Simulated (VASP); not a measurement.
# LiNbO₃: electron bands

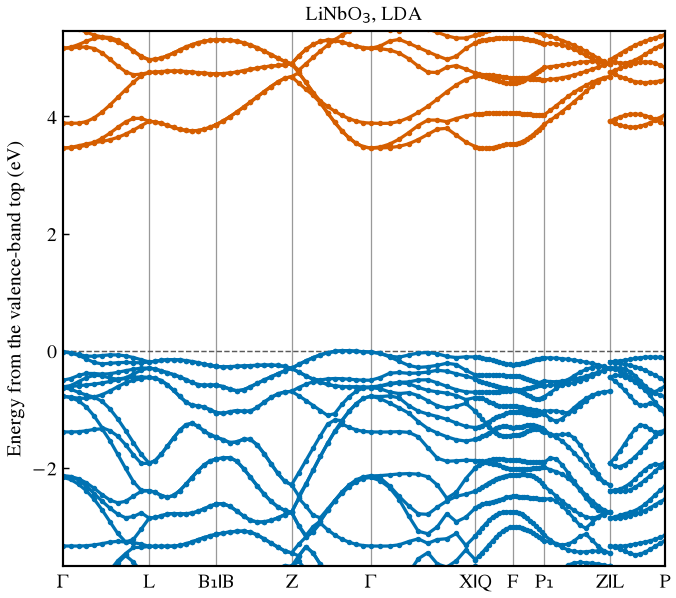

LiNbO₃, trigonal, space group R3c (No. 161); a = 5.064 Å and c = 13.675 Å. The plot shows bands taken from an LDA calculation by VASP (6 × 6 × 6 k-points). Dots are the computed points. Zero is the top of the valence band.

On the lines shown, the highest filled state is between Γ and Z (about 36 % of the way from Γ), the lowest empty one between Q and F (about 27 % of the way from Q). That makes an indirect gap of 3.46 eV. Vertical transitions start at 3.48 eV, at Γ. Another minimum, at Γ, lies only 4 meV higher. Gaps from LDA tend to fall short of measured ones, often by a third or more.

```
point  highest filled (eV)  lowest empty (eV)  difference (eV)
    Γ                −0.02               3.46             3.48
    L                −0.19               3.92             4.11
   B₁                −0.27               3.86             4.13
    B                −0.27               3.86             4.13
    Z                −0.30               4.68             4.98
    X                −0.11               3.48             3.59
    Q                −0.11               3.48             3.59
    F                −0.24               3.53             3.77
   P₁                −0.12               3.87             3.99
```

Cost of the run (VASP, SCF and bands, LDA, LiNbO3, 10 atoms, k-mesh 6×6×6, cutoff 650 eV): 2.8 min of wall time on 8 MPI ranks of Intel Xeon Platinum 8259CL at 2.50GHz (Skylake/Cascade Lake), shared host.
